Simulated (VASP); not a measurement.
# How the atoms sit in LaPt₅

LaPt₅ in the hexagonal space group P6/mmm; a = 5.354 Å and c = 4.359 Å. The picture shows the structure after relaxing cell and atoms with LDA in VASP.

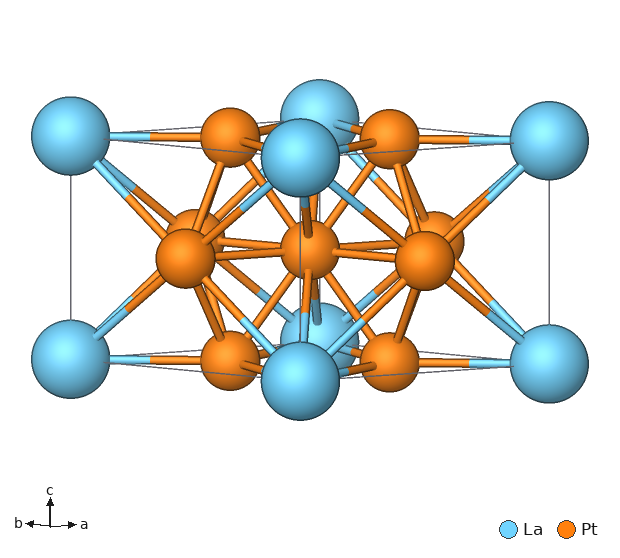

The frame is the conventional cell.

Each La has six Pt neighbours, 3.09 Å away. Of the 5 Pt atoms in the cell, 2 have six Pt and three La neighbours, six at 2.67 Å and three at 3.09 Å. The other 3 have eight Pt and four La neighbours, eight at 2.67–2.68 Å and four at 3.45 Å, at the corners of a distorted icosahedron.

With 1 formula unit in a cell of 108.2 Å³ the density is 17.10 g/cm³. The relaxed cell's volume is 1.6 % smaller than the measured one.

The run (VASP, cell relaxation, LDA, LaPt5, 6 atoms, k-mesh 5×5×5, cutoff 520 eV) took 3 min on 2 MPI ranks of AMD EPYC 7R43 (Zen 3), shared host.
